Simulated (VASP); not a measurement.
# YNiC2: cell size against the level of theory, part 6 of 8

How close do the usual functionals, with and without dispersion, come to the cell of YNiC2? The start is a computed cell from the Materials Project.

VASP 6.6.1, plane waves and PAW; the level of theory is named at each step.

So far. Step 6 (The orders side by side): All patterns lost their moments. Runs that ended non-magnetic differ by up to 1.2 meV an atom among themselves, which is the error from the unlike meshes of the cells. The session goes on with moments started at or near zero. Step 7 (Relaxation with LDA): It ends with a largest force of 0.006 eV/Å and a pressure of -0.02 GPa. The conventional cell has a = 3.520, b = 4.455 and c = 5.888 Å.

### Step 8. Relaxation with PBEsol

This step: PBEsol, zero-moment start; plane waves and PAW (Y_sv, Ni, C) (VASP 6.6.1).

PBEsol restores the gradient expansion of exchange and is tuned for the cells of solids.

Input file INCAR:

```
SYSTEM = YNiC2
PREC = Accurate
ENCUT = 560
EDIFF = 1E-06
NELM = 100
ISMEAR = -1
SIGMA = 0.05
LREAL = .FALSE.
ALGO = Normal
GGA = PS
NBANDS = 22
ISPIN = 2
MAGMOM = 0 -0 0 0
LASPH = .TRUE.
LMAXMIX = 4
LORBIT = 11
LWAVE = .FALSE.
LCHARG = .FALSE.
KPAR = 8
IBRION = 2
NSW = 60
ISIF = 3
EDIFFG = -0.01
```

Input file POSCAR:

```
YNiC2
1.0
    3.6105177600      0.0000000000      0.0000000000
    0.0000000000      2.2427958100      2.9912346600
    0.0000000000     -2.2427958100      2.9912346600
Y Ni C
1 1 2
Direct
    0.0000000000      0.0031364700      0.0031364700
    0.5000000000      0.6134320900      0.6134320900
    0.5000000000      0.4558403800      0.1505910600
    0.5000000000      0.1505910600      0.4558403800
```

Input file KPOINTS:

```
Automatic mesh
0
Gamma
6 6 6
0 0 0
```

PAW data sets: Y_sv, Ni and C (PBE family, release 64).

Run with:

```sh
mpirun -np 8 vasp_std
```

Output:

```text
[banner, memory and clock lines left out]
running    8 mpi-ranks, on    1 nodes
 distrk:  each k-point on    1 cores,    8 groups
 distr:  one band on    1 cores,    1 groups

 POSCAR found type information on POSCAR Y NiC
 POSCAR found :  3 types and       4 ions
 [... a notice as in an earlier step ...]

 [... a notice as in an earlier step ...]

 LDA part: xc-table for (Slater+PW92), standard interpolation
 POSCAR, INCAR and KPOINTS ok, starting setup
 FFT: planning ... GRIDC
 FFT: planning ... GRID_SOFT
 FFT: planning ... GRID
 WAVECAR not read
 entering main loop
       N       E                     dE             d eps       ncg     rms          rms(c)
DAV:   1     0.178368935422E+03    0.17837E+03   -0.14618E+04  4576   0.153E+03
DAV:   2    -0.234526189562E+02   -0.20182E+03   -0.18958E+03  4908   0.345E+02
DAV:   3    -0.395080431293E+02   -0.16055E+02   -0.15549E+02  5720   0.922E+01
DAV:   4    -0.402286549338E+02   -0.72061E+00   -0.71803E+00  6324   0.180E+01
DAV:   5    -0.402510917401E+02   -0.22437E-01   -0.22424E-01  6140   0.293E+00    0.391E+01
DAV:   6    -0.478573171251E+02   -0.76062E+01   -0.19839E+02  5826   0.163E+02    0.428E+01
DAV:   7    -0.340307198057E+02    0.13827E+02   -0.31547E+01  5520   0.101E+02    0.185E+01
DAV:   8    -0.342232560006E+02   -0.19254E+00   -0.12031E+01  7378   0.411E+01    0.165E+01
DAV:   9    -0.340407780300E+02    0.18248E+00   -0.65580E+00  6094   0.314E+01    0.532E+00
DAV:  10    -0.338650465205E+02    0.17573E+00   -0.61590E-01  6776   0.109E+01    0.206E+00
DAV:  11    -0.338525419437E+02    0.12505E-01   -0.70775E-02  6920   0.282E+00    0.104E+00
DAV:  12    -0.338513060526E+02    0.12359E-02   -0.87960E-03  7188   0.917E-01    0.261E-01
DAV:  13    -0.338513331599E+02   -0.27107E-04   -0.47163E-04  6168   0.180E-01    0.380E-01
DAV:  14    -0.338511003947E+02    0.23277E-03   -0.96015E-04  6422   0.391E-01    0.103E-01
DAV:  15    -0.338511000323E+02    0.36248E-06   -0.43048E-05  5440   0.512E-02    0.681E-02
DAV:  16    -0.338510996614E+02    0.37082E-06   -0.32073E-06  5356   0.118E-02
   1 F= -.33851100E+02 E0= -.33844700E+02  d E =-.338511E+02  mag=     0.0000
 curvature:   0.00 expect dE= 0.000E+00 dE for cont linesearch  0.000E+00
 trial: gam= 0.00000 g(F)=  0.414E-02 g(S)=  0.296E-01 ort = 0.000E+00 (trialstep = 0.100E+01)
 search vector abs. value=  0.337E-01
 bond charge predicted
       N       E                     dE             d eps       ncg     rms          rms(c)
DAV:   1    -0.342490320382E+02   -0.39793E+00   -0.60106E+00  6232   0.268E+01    0.711E+00
DAV:   2    -0.351853301510E+02   -0.93630E+00   -0.14760E+01  6004   0.509E+01    0.106E+01
DAV:   3    -0.338647416624E+02    0.13206E+01   -0.55774E+00  5448   0.417E+01    0.120E+00
DAV:   4    -0.338693276089E+02   -0.45859E-02   -0.35769E-01  6840   0.420E+00    0.151E+00
DAV:   5    -0.338623297522E+02    0.69979E-02   -0.40715E-02  7156   0.240E+00    0.101E+00
DAV:   6    -0.338631776514E+02   -0.84790E-03   -0.18994E-03  5916   0.294E-01    0.863E-01
DAV:   7    -0.338634939270E+02   -0.31628E-03   -0.60074E-03  8048   0.866E-01    0.947E-02
DAV:   8    -0.338634934079E+02    0.51915E-06   -0.55147E-04  6482   0.181E-01    0.862E-02
DAV:   9    -0.338634975355E+02   -0.41276E-05   -0.48676E-05  6598   0.593E-02    0.345E-02
DAV:  10    -0.338635032030E+02   -0.56675E-05   -0.42295E-05  7872   0.668E-02    0.405E-03
DAV:  11    -0.338635037382E+02   -0.53522E-06   -0.45596E-06  5380   0.130E-02
   2 F= -.33863504E+02 E0= -.33857352E+02  d E =-.124041E-01  mag=    -0.0000
[... from here on, the cycles between the ionic steps are left out ...]
   3 F= -.33865636E+02 E0= -.33859426E+02  d E =-.145362E-01  mag=     0.0000
   4 F= -.33865662E+02 E0= -.33859443E+02  d E =-.145620E-01  mag=    -0.0000
   5 F= -.33865922E+02 E0= -.33859993E+02  d E =-.259974E-03  mag=    -0.0000
   6 F= -.33867118E+02 E0= -.33861061E+02  d E =-.145661E-02  mag=    -0.0000
   7 F= -.33868114E+02 E0= -.33862215E+02  d E =-.995315E-03  mag=    -0.0000
   8 F= -.33868249E+02 E0= -.33862314E+02  d E =-.113081E-02  mag=     0.0000
   9 F= -.33868250E+02 E0= -.33862312E+02  d E =-.113151E-02  mag=    -0.0000
  10 F= -.33867969E+02 E0= -.33861975E+02  d E =-.851148E-03  mag=     0.0000
  11 F= -.33868249E+02 E0= -.33862310E+02  d E =-.113034E-02  mag=    -0.0000
  12 F= -.33868293E+02 E0= -.33862332E+02  d E =-.449010E-04  mag=     0.0000
  13 F= -.33868296E+02 E0= -.33862337E+02  d E =-.470216E-04  mag=    -0.0000
  14 F= -.33868295E+02 E0= -.33862337E+02  d E =0.961660E-06  mag=    -0.0000
 trial-energy change:    0.000001  1 .order   -0.000001   -0.000046    0.000043
 step:   0.3416(harm=  0.3416)  dis= 0.00025  next Energy=   -33.868307 (dE=-0.117E-04)
 bond charge predicted
       N       E                     dE             d eps       ncg     rms          rms(c)
DAV:   1    -0.338683219561E+02   -0.27662E-04   -0.10421E-03  5080   0.273E-01    0.412E-02
DAV:   2    -0.338683451458E+02   -0.23190E-04   -0.40648E-04  6616   0.273E-01    0.586E-02
DAV:   3    -0.338683093572E+02    0.35789E-04   -0.21830E-04  5936   0.202E-01    0.135E-02
DAV:   4    -0.338683067901E+02    0.25672E-05   -0.10520E-05  6904   0.322E-02    0.718E-03
DAV:   5    -0.338683067844E+02    0.56807E-08   -0.65372E-07  2636   0.571E-03
  15 F= -.33868307E+02 E0= -.33862349E+02  d E =-.111808E-04  mag=    -0.0000
 curvature:  -0.24 expect dE=-0.455E-05 dE for cont linesearch -0.800E-07
 trial: gam= 0.24901 g(F)=  0.864E-05 g(S)=  0.996E-05 ort =-0.567E-05 (trialstep = 0.599E+00)
 search vector abs. value=  0.219E-04
 reached required accuracy - stopping structural energy minimisation
```

Wall time 3.4 min (8 MPI ranks of AMD EPYC 7R43, shared host); peak memory 2.1 GiB.

OUTCAR, selected parts (step 8):

```text
   NELECT =      29.0000    total number of electrons

 E-fermi :   7.0150

 spin component 1
 k-point     1 :       0.0000    0.0000    0.0000
  band No.  band energies     occupation
    ...
     10       3.3964      1.00000
     11       4.2638      1.00000
     12       4.6110      1.00000
     13       4.8446      1.00000
     14       5.7266      1.00000
     15       7.4028      0.00043
     16       7.4245      0.00028
     17       8.9075      0.00000
     18      10.6676      0.00000
     19      10.8193      0.00000
    ...

 k-point     2 :       0.1667    0.0000    0.0000
  band No.  band energies     occupation
    ...
     10       4.1070      1.00000
     11       4.1765      1.00000
     12       4.5362      1.00000
     13       4.6061      1.00000
     14       5.8628      1.00000
     15       7.1400      0.07581
     16       7.8990      0.00000
     17       8.1454      0.00000
     18       9.8663      0.00000
     19      11.4745      0.00000
    ...

  Total       -0.0245908      0.0145045      0.0032408      0.0000000      0.0000000      0.0000000
  in kB       -0.8342959      0.4920983      0.1099496      0.0000000      0.0000000      0.0000000
  external PRESSURE =      -0.0774160 kB  Pullay stress =       0.0000000 kB

 POSITION                                       TOTAL-FORCE (eV/Angst)
 -----------------------------------------------------------------------------------
      0.00000      0.00000      0.01866         0.000000      0.000000     -0.005957
      1.77495      0.00000      3.64232         0.000000      0.000000     -0.004899
      1.77495      0.68697      1.79778         0.000000      0.005506      0.005428
      1.77495     -0.68697      1.79778         0.000000     -0.005506      0.005428
 -----------------------------------------------------------------------------------
    total drift:                                0.000000      0.000000      0.000279

  FREE ENERGIE OF THE ION-ELECTRON SYSTEM (eV)
  ---------------------------------------------------
  free  energy   TOTEN  =       -33.8683067844 eV

  energy  without entropy=      -33.8563911511  energy(sigma->0) =      -33.86234897

 magnetization (x)
# of ion       s       p       d       f       tot
--------------------------------------------------
    1       -0.000   0.000  -0.000   0.000  -0.000
    2        0.000   0.000   0.000   0.000   0.000
    3        0.000   0.000   0.000   0.000   0.000
    4        0.000   0.000   0.000   0.000   0.000
--------------------------------------------------
tot         -0.000   0.000  -0.000   0.000  -0.000

[... 8 parts as in an earlier step ...]

[... 10 further parts left out ...]
```

The PAW data sets were made with PBE, which is usual practice but a small mismatch for other functionals.

The steps of the relaxation:

```tsv
step	energy less that of the first step (eV)	largest force (eV/Å)	pressure (GPa)	volume (Å³)
1	0.0000	0.1954	-2.83	48.44
2	-0.0124	0.3445	1.11	46.96
3	-0.0145	0.2119	-0.05	47.31
4	-0.0146	0.1874	-0.15	47.38
5	-0.0148	0.3661	1.28	47.05
6	-0.0160	0.1056	0.53	47.20
7	-0.0170	0.0352	-0.07	47.20
8	-0.0171	0.0322	0.01	47.20
9	-0.0172	0.0318	-0.11	47.20
10	-0.0169	0.0548	0.22	47.20
11	-0.0171	0.0322	0.10	47.20
12	-0.0172	0.0239	-0.03	47.24
13	-0.0172	0.0185	-0.09	47.23
14	-0.0172	0.0296	0.02	47.22
15	-0.0172	0.0077	-0.01	47.22
```

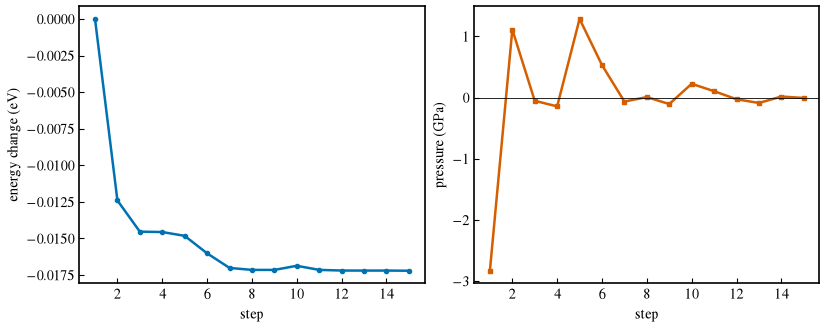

Energy and pressure along the relaxation.

```tsv
conventional cell, symmetrised	before	after	change
a (Å)	3.611	3.550	-1.7 %
b (Å)	4.486	4.484	-0.0 %
c (Å)	5.982	5.933	-0.8 %
volume (Å³/atom)	12.11	11.81	-2.5 %
```

Final coordinates:

```
Y Ni C
1.0
     3.54990    0.00000    0.00000
     0.00000    2.24204    2.96670
     0.00000   -2.24204    2.96670
Y Ni C
1 1 2
Cartesian
  0.0000 0.0000 0.0187
  1.7750 0.0000 3.6423
  1.7750 0.6870 1.7978
  1.7750 -0.6870 1.7978
```

This step gave:

```
free energy (TOTEN)             : -33.87 eV
energy at zero smearing         : -33.86 eV
Fermi energy                    : 7.015 eV
pressure                        : -0.007742 GPa
SCF cycles over all ionic steps : 103
```

It ends at 11.81 Å³/atom, -2.5 % from the start, with -0.01 GPa left. The conventional cell has a = 3.550, b = 4.484 and c = 5.933 Å.

### Step 9. Relaxation with r2SCAN

This step: r2SCAN, zero-moment start; plane waves and PAW (Y_sv, Ni, C) (VASP 6.6.1).

r2SCAN adds the kinetic-energy density, costs more than a GGA and is run with LASPH.

Changes to INCAR since step 8:

```diff
@@ -9,3 +9,4 @@
 ALGO = Normal
-GGA = PS
+METAGGA = R2SCAN
+LASPH = .TRUE.
 NBANDS = 22
@@ -13,3 +14,2 @@
 MAGMOM = 0 -0 0 0
-LASPH = .TRUE.
 LMAXMIX = 4
```

POSCAR is that of step 8.

KPOINTS is that of step 8.

Run with:

```sh
mpirun -np 8 vasp_std
```

Output:

```text
[banner, memory and clock lines left out]
running    8 mpi-ranks, on    1 nodes
[...]
[... a notice as in an earlier step ...]

 [... a notice as in an earlier step ...]

 LDA part: xc-table for (None), standard interpolation
 POSCAR, INCAR and KPOINTS ok, starting setup
[...]
entering main loop
       N       E                     dE             d eps       ncg     rms          rms(c)
DAV:   1     0.157528420788E+03    0.15753E+03   -0.14996E+04  4576   0.157E+03
DAV:   2    -0.489137280758E+02   -0.20644E+03   -0.19402E+03  4920   0.354E+02
DAV:   3    -0.651822992531E+02   -0.16269E+02   -0.15763E+02  5734   0.948E+01
DAV:   4    -0.659618107714E+02   -0.77951E+00   -0.77547E+00  6496   0.184E+01
[...]
DAV:  16    -0.539021678883E+02    0.31472E-05   -0.78726E-06  5820   0.326E-02    0.202E-02
DAV:  17    -0.539021664703E+02    0.14181E-05   -0.13242E-05  4082   0.448E-02    0.116E-02
DAV:  18    -0.539021664862E+02   -0.15916E-07   -0.14937E-06  2460   0.161E-02
   1 F= -.53902166E+02 E0= -.53896034E+02  d E =-.539022E+02  mag=     0.0000
[... from here on, the cycles between the ionic steps are left out ...]
   2 F= -.53902054E+02 E0= -.53896033E+02  d E =0.112919E-03  mag=     0.0000
   3 F= -.53902326E+02 E0= -.53896240E+02  d E =-.159025E-03  mag=    -0.0000
   4 F= -.53902423E+02 E0= -.53896381E+02  d E =-.972770E-04  mag=     0.0000
   5 F= -.53902431E+02 E0= -.53896380E+02  d E =-.105035E-03  mag=     0.0000
   6 F= -.53902426E+02 E0= -.53896412E+02  d E =0.437289E-05  mag=     0.0000
   7 F= -.53902448E+02 E0= -.53896416E+02  d E =-.178511E-04  mag=     0.0000
[...]
reached required accuracy - stopping structural energy minimisation
```

Wall time 4.6 min (8 MPI ranks); peak memory 2.2 GiB; 36 min of CPU time.

From OUTCAR (step 9):

```text
  Total        0.0202512      0.0168650      0.0231755      0.0000000      0.0000000      0.0000000
  in kB        0.6698634      0.5578554      0.7665939      0.0000000      0.0000000      0.0000000
  external PRESSURE =       0.6647709 kB  Pullay stress =       0.0000000 kB

 POSITION                                       TOTAL-FORCE (eV/Angst)
 -----------------------------------------------------------------------------------
      0.00000      0.00000      0.01889         0.000000     -0.000000     -0.002789
      1.80134      0.00000      3.67161         0.000000     -0.000000      0.005245
      1.80134      0.68403      1.81539         0.000000      0.009235     -0.001228
      1.80134     -0.68403      1.81539         0.000000     -0.009235     -0.001228
 -----------------------------------------------------------------------------------
    total drift:                                0.000000      0.000000      0.007264

  FREE ENERGIE OF THE ION-ELECTRON SYSTEM (eV)
  ---------------------------------------------------
  free  energy   TOTEN  =       -53.9024483978 eV

  energy  without entropy=      -53.8903830645  energy(sigma->0) =      -53.89641573

 magnetization (x)
# of ion       s       p       d       f       tot
--------------------------------------------------
    1       -0.000   0.000   0.000   0.000   0.000
    2       -0.000  -0.000  -0.000   0.000  -0.000
    3        0.000  -0.000   0.000   0.000  -0.000
    4        0.000  -0.000   0.000   0.000  -0.000
--------------------------------------------------
tot         -0.000   0.000   0.000   0.000   0.000

[... 2 parts as in an earlier step ...]

[... 2 further parts left out ...]
[key lines of the parts left out:]
E-fermi :   7.0083
```

Relaxation path:

```tsv
step	energy less that of the first step (eV)	largest force (eV/Å)	pressure (GPa)	volume (Å³)
1	0.0000	0.0682	0.12	48.44
2	0.0001	0.1627	0.11	48.51
3	-0.0002	0.0286	-0.05	48.47
4	-0.0003	0.0237	-0.16	48.47
5	-0.0003	0.0136	-0.15	48.47
6	-0.0003	0.0332	0.13	48.40
7	-0.0003	0.0093	0.07	48.44
```

```tsv
conventional cell, symmetrised	before	after	change
a (Å)	3.611	3.603	-0.2 %
b (Å)	4.486	4.492	+0.1 %
c (Å)	5.982	5.986	+0.1 %
volume (Å³/atom)	12.11	12.11	-0.0 %
```

Final coordinates:

```cif
data_structure
_symmetry_space_group_name_H-M 'P 1'
_symmetry_Int_Tables_number 1
_cell_length_a 3.6027
_cell_length_b 3.7421
_cell_length_c 3.7421
_cell_angle_alpha 73.765
_cell_angle_beta 90.000
_cell_angle_gamma 90.000
_cell_volume 48.44
loop_
_atom_site_label
_atom_site_type_symbol
_atom_site_fract_x
_atom_site_fract_y
_atom_site_fract_z
_atom_site_occupancy
Y1 Y 0.00000 0.00316 0.00316 1
Ni2 Ni 0.50000 0.61333 0.61333 1
C3 C 0.50000 0.45554 0.15097 1
C4 C 0.50000 0.15097 0.45554 1
```

It ends at 12.11 Å³/atom, under 0.05 % from the start, with 0.07 GPa left. The conventional cell has a = 3.603, b = 4.492 and c = 5.986 Å.

### Step 10. Relaxation with r2SCAN + rVV10

This step: r2SCAN with rVV10, zero-moment start; plane waves and PAW (Y_sv, Ni, C) (VASP 6.6.1).

LUSE_VDW switches on a nonlocal correlation term for dispersion.

Changes to INCAR since step 9:

```diff
@@ -10,2 +10,6 @@
 METAGGA = R2SCAN
+LUSE_VDW = .TRUE.
+IVDW_NL = 2
+BPARAM = 11.95
+CPARAM = 0.0093
 LASPH = .TRUE.
```

POSCAR is that of step 9.

KPOINTS is that of step 9.

Run with:

```sh
mpirun -np 8 vasp_std
```

Output:

```text
[banner, memory and clock lines left out]
running    8 mpi-ranks, on    1 nodes
[...]
[... a notice as in an earlier step ...]

|                                                                             |
|               ----> ADVICE to this user running VASP <----                  |
|                                                                             |
|     You have switched on vdW-DFT.                                           |
|     This routine was written and supplied by Jiri Klimes. We recommend      |
|     that you carefully read and cite the following publications:            |
|       J. Klimes, D.R. Bowler, A. Michelides                                 |
|          J. Phys.: Cond Matt. 22 022201 (2010)                              |
|       J. Klimes, D.R. Bowler, A. Michelides                                 |
|          Phys. Rev. B. 83, 195131 (2011)                                    |
|     and references therein.                                                 |
[...]
Total rVV10 correction in eV:      0.5612182    30.3370110
Total rVV10 correction in eV:      0.5612182    30.3370110
Total rVV10 correction in eV:      0.5612097    30.3370110
Total rVV10 correction in eV:      0.5612097    30.3370110
Total rVV10 correction in eV:      0.5612097    30.3370110
Total rVV10 correction in eV:      0.5612097    30.3370110
Total rVV10 correction in eV:      0.5612097    30.3370110
Total rVV10 correction in eV:      0.5612097    30.3370110
Total rVV10 correction in eV:      0.5612097    30.3370110
Total rVV10 correction in eV:      0.5612097    30.3370110
   1 F= -.53340372E+02 E0= -.53334294E+02  d E =-.533404E+02  mag=     0.0000
[... from here on, the cycles between the ionic steps are left out ...]
   2 F= -.53341168E+02 E0= -.53335256E+02  d E =-.795956E-03  mag=    -0.0000
   3 F= -.53341598E+02 E0= -.53335626E+02  d E =-.122543E-02  mag=     0.0000
   4 F= -.53341026E+02 E0= -.53335093E+02  d E =0.572096E-03  mag=     0.0000
   5 F= -.53341962E+02 E0= -.53336007E+02  d E =-.363893E-03  mag=     0.0000
   6 F= -.53342147E+02 E0= -.53336252E+02  d E =-.185571E-03  mag=    -0.0000
 trial-energy change:   -0.000186  1 .order   -0.000225   -0.000458    0.000008
 step:   0.7878(harm=  0.8009)  dis= 0.00096  next Energy=   -53.342147 (dE=-0.186E-03)
 reached required accuracy - stopping structural energy minimisation
```

It took 6.7 min on 8 MPI ranks; peak memory 3.1 GiB.

Parts of OUTCAR (step 10):

```text
  Total        0.0025579     -0.0321465      0.0263599      0.0000000      0.0000000      0.0000000
  in kB        0.0852109     -1.0708832      0.8781149      0.0000000      0.0000000      0.0000000
  external PRESSURE =      -0.0358525 kB  Pullay stress =       0.0000000 kB

 POSITION                                       TOTAL-FORCE (eV/Angst)
 -----------------------------------------------------------------------------------
      0.00000      0.00000      0.01870         0.000000      0.000000     -0.004779
      1.79303      0.00000      3.66505         0.000000      0.000000      0.008119
      1.79303      0.68487      1.81313         0.000000     -0.006025     -0.001670
      1.79303     -0.68487      1.81313         0.000000      0.006025     -0.001670
 -----------------------------------------------------------------------------------
    total drift:                                0.000000      0.000000      0.007199

  FREE ENERGIE OF THE ION-ELECTRON SYSTEM (eV)
  ---------------------------------------------------
  free  energy   TOTEN  =       -53.3421473431 eV

  energy  without entropy=      -53.3303568519  energy(sigma->0) =      -53.33625210

 magnetization (x)
# of ion       s       p       d       f       tot
--------------------------------------------------
    1       -0.000   0.000   0.000   0.000   0.000
    2       -0.000   0.000  -0.000   0.000  -0.000
    3        0.000   0.000   0.000   0.000   0.000
    4        0.000   0.000   0.000   0.000   0.000
--------------------------------------------------
tot         -0.000   0.000  -0.000   0.000   0.000

[... 2 parts as in an earlier step ...]

[... 2 further parts left out ...]
[key lines of the parts left out:]
E-fermi :   7.0521
```

Step by step:

```tsv
step	energy less that of the first step (eV)	largest force (eV/Å)	pressure (GPa)	volume (Å³)
1	0.0000	0.0207	-0.97	48.44
2	-0.0008	0.1651	0.93	47.93
3	-0.0012	0.0980	0.20	48.12
4	-0.0007	0.2655	0.23	47.93
5	-0.0016	0.0444	0.20	48.04
6	-0.0018	0.0081	0.00	48.10
```

```tsv
conventional cell, symmetrised	before	after	change
a (Å)	3.611	3.586	-0.7 %
b (Å)	4.486	4.488	+0.0 %
c (Å)	5.982	5.977	-0.1 %
volume (Å³/atom)	12.11	12.02	-0.7 %
```

The relaxed structure:

```cif
data_structure
_symmetry_space_group_name_H-M 'P 1'
_symmetry_Int_Tables_number 1
_cell_length_a 3.5861
_cell_length_b 3.7372
_cell_length_c 3.7372
_cell_angle_alpha 73.800
_cell_angle_beta 90.000
_cell_angle_gamma 90.000
_cell_volume 48.10
loop_
_atom_site_label
_atom_site_type_symbol
_atom_site_fract_x
_atom_site_fract_y
_atom_site_fract_z
_atom_site_occupancy
Y1 Y 0.00000 0.00313 0.00313 1
Ni2 Ni 0.50000 0.61318 0.61318 1
C3 C 0.50000 0.45596 0.15073 1
C4 C 0.50000 0.15073 0.45596 1
```

It ends at 12.02 Å³/atom, -0.7 % from the start, with 0.00 GPa left. The conventional cell has a = 3.586, b = 4.488 and c = 5.977 Å. Against plain r2SCAN, the dispersion term moves a by -0.5 %, b by -0.1 % and c by -0.2 %.

[end of part 6 of 8]

[Lines on the potential files, build, host, timing and source positions are cut from VASP's logs without a mark.]

[Logs are printed without paths, hosts, clocks, repeated set-up lines and the standing remarks that a program may print on its own settings, such as how far it seeks lower states.]

[Hosts, paths, dates, database ids (printed as entryN), source tags and the programs' standing remarks are cut or masked in the printed files.]

[A measured line is paired with the nearest computed mode of its activity, which favours agreement.]

[In band tables of VASP the shares of atoms and orbitals are scaled to a sum of 1 inside the atoms' spheres.]
